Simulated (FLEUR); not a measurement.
# Energy of Ni₃Si against its magnetic moment

Ni₃Si in the cubic space group Pm3̄m, with a = 3.542 Å. The total spin moment was held at a series of values (the cell holds 4 atoms), computed with PBE in FLEUR (10 × 10 × 10 k-points). Energies count from the state without a moment.

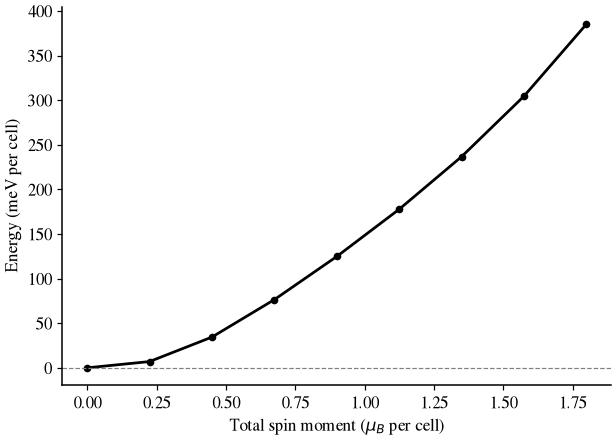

Any uniform moment costs energy: at this level the crystal isn't a ferromagnet. A moment of 0.23 μB per cell costs 7.0 meV. Only uniform moments are compared here; antiferromagnetic orders would need separate runs.

Wall times in the study that this comes from, which may hold more runs than are used here (FLEUR, SCF, SiNi3, 4 atoms, k-mesh 10×10×10), all on 4 MPI ranks of Intel Xeon Platinum 8175M at 2.50GHz (Skylake/Cascade Lake), shared host:

| level | runs | wall time |
| --- | --- | --- |
| PBE, LAPW, spin-polarised | 9 | 31 to 63 s each |
| PBE, LAPW | 1 | 21 s |
